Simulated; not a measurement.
# How HfS2 (P-3m1) expands on warming

How much does HfS2 expand with temperature? The starting cell is a computed one from a database.

Program: an electronic-structure code. Level of theory: DFT PBEsol, scalar-relativistic, plane waves, PAW; PAW set soft_1. Results are calculated unless marked as measured.

## (1) The starting structure

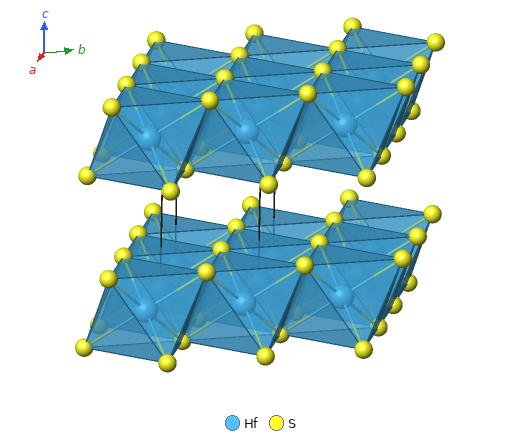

The starting structure, seen slightly off an axis (hafnium blue, sulfur yellow). 2×2×1 cells are drawn. Some periodic images of atoms are drawn too.

## (2) Probe on a coarse mesh

Before spending time, one coarse run tells the gap and the pressure of the starting cell.

input.yaml

```yaml
crystal:
  lattice:
    - [3.63966418, 0.0, 0.0]
    - [-1.81983209, 3.1520416411, 0.0]
    - [0.0, 0.0, 6.05556247]
  atoms:
    - { symbol: Hf, position: [0.0, 0.0, 0.0] }
    - { symbol: S, position: [0.66666667, 0.33333333, 0.76395205] }
    - { symbol: S, position: [0.33333333, 0.66666667, 0.23604795] }
kpoints:
  mp_grid: { grid: [6, 6, 4] }
hamiltonian:
  xc: pbesol
  pseudopotentials: { kind: paw, paw: { folder: soft_1 }, xc_functional: pbe }
scf:
  occupations: { method: gaussian, width: 0.1 }
  lower_state_search: "off"
output:
  forces: true
  stress: true
  eigenvalues: true
```

The run is started by

```bash
$ dft run input.yaml --threads 18 --pin off --max-ram 92160MiB --backend cuda --events-out ev --progress --plain --runs-dir out --max-vram 78GiB
```

Numbers of over 12 decimals in the logs are rounded to 6 here.

Log:

```text
Engine: dft, aarch64-unknown-linux-gnu
Pseudopotentials: kind: paw
Pseudopotential: Hf, paw, valence charge 26, recommended cutoff 420 eV (normal), soft_1/Hf.paw
Pseudopotential: S, paw, valence charge 6, recommended cutoff 420 eV (normal), soft_1/S.paw
Functional definition: PBEsol
  exchange = pbesol_x
  correlation = pbesol_c
device memory: the entry about to start is reckoned to put 1.0 GiB on a device that reports 182.5 GiB free (of which the cap on the GPU budget leaves the run 78.0 GiB)
GPU FFT provider: cuFFT
GPU libraries: cuBLAS 13.8.1, cuFFT 12.4.0, cuSOLVER 12.3.2
GPU matrix products: emulated (plane waves: as basis.precision tells), large ones in fixed point in workspaces of 1.00 GiB
Crystal: 3 atoms, lattice volume = 69.472 Å³
Basis set: ecut = 420 eV, 1317 PW (Γ), exchange–correlation on 50×50×90 points (8 copies of the dense FFT grid, shifted against one another)
Bands: 23, of which v1, the nominal top of the filled ones, is band 19 counted from 1 (18 counted from 0)
Symmetry: 12 space group operations
Space group: P-3m1 (ITA 164), of the structure as read, at distance tolerance 4.1e-5 Å
k-points: 24 of 144
Non-local potential: Hf, projectors of the file, l = 0: 3, l = 1: 2, l = 2: 2, l = 3: 3
Non-local potential: S, projectors of the file, l = 0: 2, l = 1: 2, l = 2: 1
PAW form: soft (Blöchl's): semilocal exchange-correlation on the pseudo side does not see the compensation charge
PAW frozen core: Hf, regenerated for the run's functional, and the local potential with it (the file was generated under x = pbe(κ = 0.804, μ = 0.219515), c = pbe(β = 0.066725))
PAW frozen core: S, regenerated for the run's functional, and the local potential with it (the file was generated under x = pbe(κ = 0.804, μ = 0.219515), c = pbe(β = 0.066725))
PAW one-centre angular grid: Hf, 590 points (default); XC on 64 Gauss nodes
PAW one-centre angular grid: S, 110 points (default); XC on 64 Gauss nodes
Initial density: superposition of atomic densities (chi_scale 0.1, normalization cell, long waves kept (reshape's long-wave potential 0.09 eV rms))
Initial wavefunctions: pseudopotential atomic-orbital guess
GPU buffer pool allocated for 28125 grid points (all kernels)
GPU transforms: local potential and band sums: pruned to the plane-wave sphere, on 25×25×45
Functional: x = pbesol(κ = 0.804, μ = 0.123457), c = pbesol(β = 0.046)
SCF iter   1: F=—  HF=-17374.953626 eV  |F-HF|=—  |Δ(HF+E_count)|=         —  Δρ=6.01e-2  dr2=7.45e0  ethr=3.10e-3  ⟨swp⟩=6.0  Hψ=2663  notcnv=0
preconditioner: auto → Resta (q_TF=auto, 2.467 Å⁻¹)  ε∞=4.9  [insulator: Δε(μ)=0.545 eV  Ē_g=12.306 eV  σ=0.100 eV  W_gap=1.00  n_scr=22 (ndim 8)  ℏωp=24.4 eV  f_vac=0.057  D(μ)=0.00/eV (n_scr^D=0)  ε∞_Penn≈4.9]
SCF iter   2: F=—  HF=-17373.520312 eV  |F-HF|=—  |Δ(HF+E_count)|=    1.43e0  Δρ=2.26e-2  dr2=5.91e-1  ethr=3.10e-3  ⟨swp⟩=3.1  Hψ=1291  notcnv=0
SCF iter   3: F=—  HF=-17373.348715 eV  |F-HF|=—  |Δ(HF+E_count)|=   1.72e-1  Δρ=1.10e-2  dr2=1.20e-1  ethr=1.56e-3  ⟨swp⟩=2.0  Hψ=1005  notcnv=0
SCF iter   4: F=—  HF=-17373.323879 eV  |F-HF|=—  |Δ(HF+E_count)|=   2.48e-2  Δρ=5.20e-3  dr2=2.05e-2  ethr=3.17e-4  ⟨swp⟩=2.0  Hψ=1104  notcnv=0
SCF iter   5: F=—  HF=-17373.323499 eV  |F-HF|=—  |Δ(HF+E_count)|=   3.80e-4  Δρ=1.69e-3  dr2=2.54e-3  ethr=5.40e-5  ⟨swp⟩=2.0  Hψ=900  notcnv=0
SCF iter   6: F=—  HF=-17373.324447 eV  |F-HF|=—  |Δ(HF+E_count)|=   9.48e-4  Δρ=4.52e-4  dr2=1.84e-4  ethr=6.68e-6  ⟨swp⟩=2.0  Hψ=904  notcnv=0
SCF iter   7: F=—  HF=-17373.324734 eV  |F-HF|=—  |Δ(HF+E_count)|=   2.87e-4  Δρ=1.26e-4  dr2=2.73e-5  ethr=4.84e-7  ⟨swp⟩=2.0  Hψ=1200  notcnv=0
SCF iter   8: F=—  HF=-17373.324815 eV  |F-HF|=—  |Δ(HF+E_count)|=   8.03e-5  Δρ=2.91e-5  dr2=6.72e-7  ethr=7.19e-8  ⟨swp⟩=2.0  Hψ=911  notcnv=0
SCF iter   9: F=-17373.324816 eV  HF=-17373.324816 eV  |F-HF|=1.14e-7  |Δ(HF+E_count)|=   1.49e-6  Δρ=8.22e-6  dr2=5.75e-8  ethr=2.63e-10  ⟨swp⟩=8.1  Hψ=3145  notcnv=0
SCF 1 converged in 9 iterations: F = -17373.324816 eV  dr2 = 5.75e-8
  greatest PAW one-centre occupation: 0.998 electrons in one spin orbital (limit 2), on the Hf atom at site 0 (counted from 0), in its partial waves of l = 0
SCF converged after 9 iterations
Free energy (F): -17373.324816 eV
Harris-Foulkes:  -17373.324816 eV  (|F-HF|=1.14e-7)
Internal energy: -17373.324816 eV  (E = F + TS)
E sigma→0 (E₀):  -17373.324816 eV
Fermi energy:    8.313155 eV
--- Per-component energies (eV) ---
  E_band       = -254.260649
  E_kinetic    = 615.721689
  E_local      = -9753.756359  (includes V_loc(G=0)·N_el)
  E_nonlocal   = 137.145611
  E_hartree    = 4623.402535
  E_xc         = -439.650536
  E_vxc        = -418.481572  (∫ρ·V_xc dr)
  E_paw        = -8761.258370  (= ΣΔE_a)
  E_vpaw       = -81.687929  (= ΣTr[D̂ρ^β])
  E_aug_tail   = 0.000092  (compensation charges beyond the density's cutoff)
  E_ewald      = -3796.304433
  E_core_change = 1.374955  (= ΣΔE_core)
  E_smearing   = -0.000000  (= −TS)
  E_closure    = 0.000000  (closes the sum)
  Σ components = -17373.324816   (vs F -17373.324816, Δ=0.00e0)
--- Forces (eV/Å), atoms counted from 1 ---
  atom   1  Hf     0.00000000     0.00000000    -0.00000000
  atom   2  S      0.00000000     0.00000000     0.01998812
  atom   3  S      0.00000000    -0.00000000    -0.01998812
  max |Σ_I F_I| component: 2.76e-25 eV/Å
--- Stress (GPa, compression-positive) ---
       -1.899890       0.000000       0.000000
        0.000000      -1.899890       0.000000
        0.000000       0.000000      -0.395166
  P = ⅓ Tr σ = -1.3983 GPa (-13.983 kbar)
--- Band table (eV; the first three rows and the last of 24) ---
  k-point 0: bands = [... 15 lower, 4.9978, 7.7234, 7.7568, 7.7568, 9.7182, 9.7182, 10.3958, 13.1081]
  k-point 1: bands = [... 15 lower, 5.0106, 6.9600, 7.7114, 7.7114, 9.7030, 9.7030, 10.5681, 13.4784]
  k-point 2: bands = [... 15 lower, 5.0236, 6.1499, 7.6666, 7.6666, 9.6876, 9.6876, 10.6482, 13.6452]
  k-point 23: bands = [... 15 lower, 4.1277, 5.7203, 6.0075, 6.0075, 10.4763, 11.1582, 11.1582, 13.9522]
```

Wall time 0.85 s (1 × NVIDIA GB200 with 18 threads of Arm Neoverse V2, shared host); peak memory 1.1 GiB; 1.7 s of CPU time.

Reading the cycles: dr2 is the Hartree energy of the density residual (eV), the measure of convergence; HF is the Harris–Foulkes estimate of the energy, which meets the free energy F at convergence.

A gap read on the k-mesh alone can miss the band edges.

Numbers from this step:

* pressure: -1.398 GPa
* gap on the k-mesh: 1.114 eV
* volume per atom: 23.16 Å³/atom

The start is under -1.4 GPa at this level and looks like an insulator or semiconductor on this mesh.

## (3) Relaxation

Phonons are second derivatives about a minimum, so cell and atoms are relaxed first, inside the symmetry of the start.

input.yaml, the sections that differ from step 2:

```yaml
kpoints:
  mp_grid: { grid: [9, 9, 6] }
scf:
  occupations: { method: gaussian, width: 0.02 }
  lower_state_search: "off"
relax:
  adjacent_minimum: "off"
  f_tol: 0.005
  max_steps: 80
  cell: { stress_tol: 0.05 }
# crystal, hamiltonian, output: as in step 2
```

Log:

```text
[...]
Crystal: 3 atoms, lattice volume = 69.472 Å³
Basis set: ecut = 420 eV, 1317 PW (Γ), exchange–correlation on 50×50×90 points (8 copies of the dense FFT grid, shifted against one another)
Bands: 23, of which v1, the nominal top of the filled ones, is band 19 counted from 1 (18 counted from 0)
Symmetry: 12 space group operations
[...]
k-points: 62 of 486
[...]
SCF iter   1: F=—  HF=-17374.970329 eV  |F-HF|=—  |Δ(HF+E_count)|=         —  Δρ=6.00e-2  dr2=7.46e0  ethr=3.10e-3  ⟨swp⟩=6.2  Hψ=6728  notcnv=0
[...]
SCF iter   2: F=—  HF=-17373.534527 eV  |F-HF|=—  |Δ(HF+E_count)|=    1.44e0  Δρ=2.26e-2  dr2=5.90e-1  ethr=3.10e-3  ⟨swp⟩=3.3  Hψ=3535  notcnv=0
[...]
SCF iter   9: F=-17373.335547 eV  HF=-17373.335546 eV  |F-HF|=1.11e-7  |Δ(HF+E_count)|=   1.40e-6  Δρ=8.14e-6  dr2=5.75e-8  ethr=2.63e-10  ⟨swp⟩=8.5  Hψ=8085  notcnv=0
SCF 1 converged in 9 iterations: F = -17373.335547 eV  dr2 = 5.75e-8
[...]
relax step   1: F+E_penalty+E_count = -17373.33554653 eV  Δ(F+E_penalty+E_count) = +0.000e0 eV  max|allowed force component| = 1.113e-2 eV/Å  Δτ_max = 0.0000 Å  P = -1.473 GPa  Ω = 69.472 Å³  (9 SCF iters, dr2 threshold 1.00e-7 eV, accepted)
[...]
Crystal: 3 atoms, lattice volume = 65.611 Å³
Basis set: ecut = 420 eV, 1287 PW (Γ), exchange–correlation on 50×50×90 points (8 copies of the dense FFT grid, shifted against one another)
[...]
iter 1 solved again at ethr=3.23e-4 eV; its pass at ethr=3.10e-3 eV (dr2=1.23e-1 eV) is discarded
[...]
SCF iter   2: F=—  HF=-17373.337915 eV  |F-HF|=—  |Δ(HF+E_count)|=   2.43e-2  Δρ=2.62e-3  dr2=1.19e-2  ethr=3.23e-4  ⟨swp⟩=2.6  Hψ=2080  notcnv=0
[...]
SCF iter   8: F=-17373.334451 eV  HF=-17373.334451 eV  |F-HF|=1.02e-8  |Δ(HF+E_count)|=   2.33e-7  Δρ=3.30e-6  dr2=1.08e-8  ethr=4.15e-10  ⟨swp⟩=6.0  Hψ=6830  notcnv=0
SCF 2 converged in 8 iterations: F = -17373.334451 eV  dr2 = 1.08e-8
relax step   2: F+E_penalty+E_count = -17373.33445084 eV  Δ(F+E_penalty+E_count) = +1.096e-3 eV  max|allowed force component| = 1.772e-1 eV/Å  Δτ_max = 0.0636 Å  P = +0.531 GPa  Ω = 65.611 Å³  energy of the carried Pulay correction = +8.935e-4 eV  (8 SCF iters, dr2 threshold 3.00e-7 eV, rejected (line search))
[...]
relax step   3: F+E_penalty+E_count = -17373.34804643 eV  Δ(F+E_penalty+E_count) = -1.250e-2 eV  max|allowed force component| = 1.442e-2 eV/Å  Δτ_max = 0.0298 Å  P = -0.022 GPa  Ω = 67.229 Å³  energy of the carried Pulay correction = +5.129e-4 eV  (10 SCF iters, accepted)
[...]
relax step   4: F+E_penalty+E_count = -17373.34837728 eV  Δ(F+E_penalty+E_count) = -3.308e-4 eV  max|allowed force component| = 1.887e-3 eV/Å  Δτ_max = 0.0081 Å  P = -0.015 GPa  Ω = 66.875 Å³  energy of the carried Pulay correction = +5.954e-4 eV  (7 SCF iters, dr2 threshold 1.30e-8 eV, accepted)
[...]
relax step   5: F+E_penalty+E_count = -17373.34859049 eV  Δ(F+E_penalty+E_count) = -2.132e-4 eV  max|allowed force component| = 5.497e-3 eV/Å  Δτ_max = 0.0080 Å  P = +0.001 GPa  Ω = 66.511 Å³  energy of the carried Pulay correction = +6.806e-4 eV  (6 SCF iters, dr2 threshold 3.21e-8 eV, accepted)
[...]
relax step   6: F+E_penalty+E_count = -17373.34860181 eV  Δ(F+E_penalty+E_count) = -1.132e-5 eV  max|allowed force component| = 1.626e-3 eV/Å  Δτ_max = 0.0002 Å  P = -0.001 GPa  Ω = 66.500 Å³  energy of the carried Pulay correction = +6.832e-4 eV  (5 SCF iters, dr2 threshold 1.89e-9 eV, accepted)
[...]
SCF iter   3: F=—  HF=-17373.347997 eV  |F-HF|=—  |Δ(HF+E_count)|=   2.92e-8  Δρ=1.59e-5  dr2=5.13e-8  ethr=5.09e-10  ⟨swp⟩=2.0  Hψ=2528  notcnv=0
[...]
SCF iter   7: F=-17373.347997 eV  HF=-17373.347997 eV  |F-HF|=1.46e-11  |Δ(HF+E_count)|=  1.46e-11  Δρ=1.61e-7  dr2=2.34e-11  ethr=1.00e-12  ⟨swp⟩=7.0  Hψ=7469  notcnv=0
SCF 7 converged in 7 iterations: F = -17373.347997 eV  dr2 = 2.34e-11
relax step   7: F+E_penalty+E_count = -17373.34799721 eV  Δ(F+E_penalty+E_count) = +6.046e-4 eV  max|allowed force component| = 1.144e-3 eV/Å  Δτ_max = 0.0000 Å  P = -0.006 GPa  Ω = 66.500 Å³  stress off target by 1.64e-2 GPa  SCF on the basis re-selected at this cell (its energy is not comparable with the rows above)  (7 SCF iters)
basis re-selected at this cell: Δ(F+E_penalty+E_count) = +6.046e-4 eV, ΔP = -0.005 GPa vs the last step (what re-selecting the basis moved, of the pressure what is left beyond the Pulay correction that the steps carried, after the strain that the cell walked since its last selection, with what the two solves' SCF thresholds leave and, on support functions, any second-order correction that the steps lacked; it is no measure of the basis error at this ecutwfc). The dense FFT grid was sized anew with the basis: this SCF ran on 25×25×40 points, the steps before it on 25×25×45, so part of this shift can come from that change (see relax.cell in the input reference). [rest of the remark cut]
SCF converged after 7 iterations
Free energy (F): -17373.347997 eV
[...]
Internal energy: -17373.347997 eV  (E = F + TS)
E sigma→0 (E₀):  -17373.347997 eV
Fermi energy:    8.917986 eV
[...]
--- Forces (eV/Å), atoms counted from 1 ---
  atom   1  Hf    -0.00000000    -0.00000000     0.00000000
  atom   2  S     -0.00000000    -0.00000000     0.00114366
  atom   3  S      0.00000000     0.00000000    -0.00114366
  max |Σ_I F_I| component: 2.17e-19 eV/Å
--- Stress (GPa, compression-positive) ---
       -0.000488       0.000000      -0.000000
        0.000000      -0.000488      -0.000000
       -0.000000      -0.000000      -0.016436
  P = ⅓ Tr σ = -0.0058 GPa (-0.058 kbar)
--- Band table (eV; the first three rows and the last of 62) ---
  k-point 0: bands = [... 15 lower, 5.6628, 8.4012, 8.4375, 8.4375, 10.3781, 10.3781, 10.9339, 13.8812]
  k-point 1: bands = [... 15 lower, 5.6714, 7.9475, 8.4068, 8.4068, 10.3683, 10.3683, 11.0809, 13.9816]
  k-point 2: bands = [... 15 lower, 5.6890, 7.0770, 8.3460, 8.3460, 10.3487, 10.3487, 11.2380, 14.1834]
  k-point 61: bands = [... 15 lower, 4.6471, 6.2064, 6.5652, 6.5652, 11.2250, 11.7428, 11.7428, 14.7399]
--- Relaxed structure (6 steps of the walk, 5 accepted, 1 SCFs on fresh bases) ---
  F+E_penalty+E_count = -17373.34799721 eV   max|allowed force component| = 1.144e-3 eV/Å   (the final SCF, on the basis selected at the relaxed cell)
  cell:  # Å, volume = 66.5001 Å³
    - [3.592967, 0, -8.232860951841796e-18]
    - [-1.796484, 3.111601, 4.116430475920902e-18]
    - [-1.3697583440484746e-17, 0, 5.948190]
  atoms:
    - { symbol: Hf, position: [0, 0, 0] }
    - { symbol: S, position: [0.666667, 0.333333, 0.756334] }
    - { symbol: S, position: [0.333333, 0.666667, 0.243666] }
```

Elapsed: 4.8 s, on 1 × NVIDIA GB200 with 18 threads; peak memory 1.1 GiB; 13 s of CPU time.

Step by step:

```tsv
step	energy less that of the first step (eV)	largest force component (eV/Å)	pressure (GPa)	volume (Å³)
1	0.0000	0.0111	-1.47	69.47
2	0.0011	0.1772	0.53	65.61
3	-0.0125	0.0144	-0.02	67.23
4	-0.0128	0.0019	-0.02	66.87
5	-0.0130	0.0055	0.00	66.51
6	-0.0131	0.0016	0.00	66.50
7*	-0.0125	0.0011	-0.01	66.50
```

Relaxation steps marked * repeat the geometry before them on a plane-wave basis chosen anew for their cell, so energy and pressure can jump there. Relaxation step 2 was tried and not accepted.

The run keeps the 12 symmetry operations that it works with, so distortions that break them were not tested.

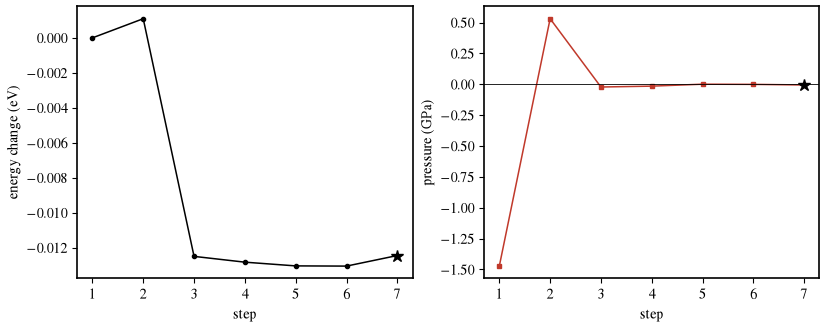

Energy and pressure along the relaxation. Stars mark steps on a basis chosen anew.

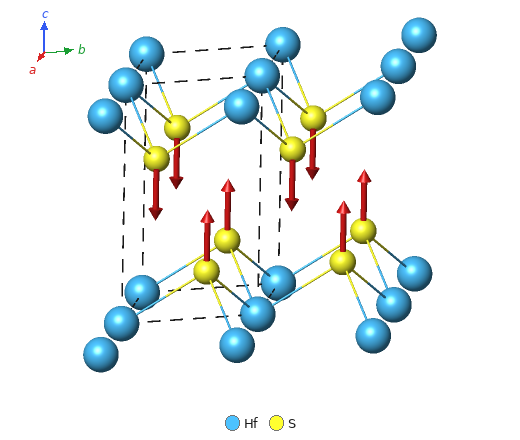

Displacements in the relaxation, exaggerated, measured against the changing cell; the longest in the cell stands for 0.05 Å. Bonds to atoms that aren't drawn are left out. 2×2×1 cells are drawn. Some periodic images of atoms are drawn too.

```tsv
conventional cell, symmetrised	before	after	change
a (Å)	3.640	3.593	-1.3 %
b (Å)	3.640	3.593	-1.3 %
c (Å)	6.056	5.948	-1.8 %
volume (Å³/atom)	23.16	22.17	-4.3 %
```

The atoms that moved most (Å, as changes of fractional coordinates times the final cell):

```tsv
atom	dx	dy	dz	length
S2	0.000	0.000	-0.045	0.045
S3	0.000	0.000	0.045	0.045
```

The relaxed structure:

```
Hf S
1.0
     3.59297    0.00000    0.00000
    -1.79648    3.11160    0.00000
     0.00000    0.00000    5.94819
Hf S
1 2
Cartesian
  0.0000 0.0000 0.0000
  1.7965 1.0372 4.4988
  0.0000 2.0744 1.4494
```

Numbers from this step:

```yaml
pressure: -0.005804 GPa
gap_on_the_k_mesh: 0.9612 eV
volume_per_atom: 22.17 Å³/atom
```

The relaxation ends with a largest force component of 0.0011 eV/Å and a pressure of -0.01 GPa.

## (4) Relaxing to small residual forces and stress

The thresholds are tightened for a last relaxation ahead of the phonons, and where mesh or smearing change with them the cell follows.

input.yaml, the sections that differ from step 3:

```yaml
crystal:
  lattice:
    - [3.592967257, 0.0, 0.0]
    - [-1.7964836285, 3.1116009196, 0.0]
    - [0.0, 0.0, 5.9481900939]
  atoms:
    - { symbol: Hf, position: [0.0, 0.0, 0.0] }
    - { symbol: S, position: [0.6666666667, 0.3333333333, 0.7563335256] }
    - { symbol: S, position: [0.3333333333, 0.6666666667, 0.2436664744] }
scf:
  occupations: { method: fixed }
  lower_state_search: "off"
relax:
  adjacent_minimum: "off"
  f_tol: 0.001
  max_steps: 60
  cell: { stress_tol: 0.01 }
# kpoints, hamiltonian, output: as in step 3
```

Log:

```text
[...]
Crystal: 3 atoms, lattice volume = 66.500 Å³
Basis set: ecut = 420 eV, 1291 PW (Γ), exchange–correlation on 50×50×80 points (8 copies of the dense FFT grid, shifted against one another)
Bands: 23, of which v1, the nominal top of the filled ones, is band 19 counted from 1 (18 counted from 0)
Symmetry: 12 space group operations
[...]
--- Relaxed structure (3 steps of the walk, 3 accepted, 1 SCFs on fresh bases) ---
[...]
cell:  # Å, volume = 66.4842 Å³
    - [3.593102, 0, -1.2723019709746823e-19]
    - [-1.796551, 3.111718, 0]
    - [-2.1063075276762346e-19, 0, 5.946323]
  atoms:
    - { symbol: Hf, position: [0, 0, 0.0] }
    - { symbol: S, position: [0.666667, 0.333333, 0.756291] }
    - { symbol: S, position: [0.333333, 0.666667, 0.243709] }
[key lines of the parts left out:]
SCF converged after 10 iterations
Free energy (F): -17373.347998 eV
Fermi energy:    8.441531 eV
P = ⅓ Tr σ = -0.0003 GPa (-0.003 kbar)
```

Run time: 3 s. Hardware: 1 × NVIDIA GB200 with 18 threads; peak memory 1.1 GiB.

Little changed from the start: no atom moved by 0.005 Å and no cell edge by 0.1 %.

Numbers from this step:

- pressure: -2.98e-4 GPa
- gap on the k-mesh: 0.9613 eV
- volume per atom: 22.16 Å³/atom

The residual pressure is -3.0e-4 GPa, small enough for phonons.

[end of part 1 of 2]

[Logs are printed without paths, hosts, clocks, repeated set-up lines and the standing remarks that a program may print on its own settings, such as how far it seeks lower states.]

[Hosts, paths, dates, database ids (printed as entryN), source tags and the programs' standing remarks are cut or masked in the printed files.]

[A step with changed settings may run another functional than the one named; its input shows which.]
